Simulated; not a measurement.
# A sum rule for Cu₂O

Cuprite (Cu₂O), space group Pn3̄m (No. 224); a = 4.260 Å. The response was computed with PBEsol and spin–orbit coupling, for independent particles, on a mesh of 6 × 6 × 6 k-points with the bands interpolated in between, with Gaussian lines of 0.17 eV full width.

All transitions between bands add to the electrons' share of the dielectric constant, ε∞, each weighted by the inverse of its energy.

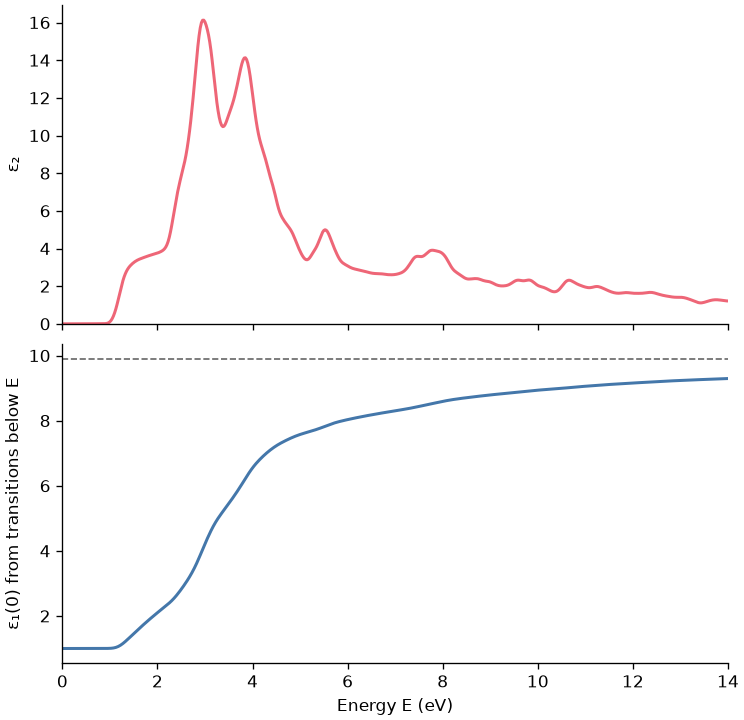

The lower curve adds up the transitions by ε₁(0) = 1 + (2/π) ∫ ε₂(E)/E dE, from zero to the energy on the axis. The dashed line marks where the run's own curve of ε₁ starts, 9.90. Half of what exceeds 1 is reached at 3.5 eV; transitions above 8 eV add 1.31. The integral ends at 9.29, so a small part comes from transitions beyond the plot. Weighted with E instead of 1/E, the same integral counts electrons: up to 14 eV it comes to 5.2 electrons for each Cu₂O.

Without local fields ε∞ as a rule comes out larger than with them. Excitons are missing, so measured absorption is stronger near its onset. PBEsol as a rule gives too small a gap, and with it too large a dielectric constant.

Run time: 12 min on 4 threads of Arm Neoverse N1, shared host (SCF, optical response and bands, PBEsol, spin-orbit, Cu2O, 6 atoms, k-mesh 5×5×5, cutoff 420 eV, dense mesh 6×6×6).
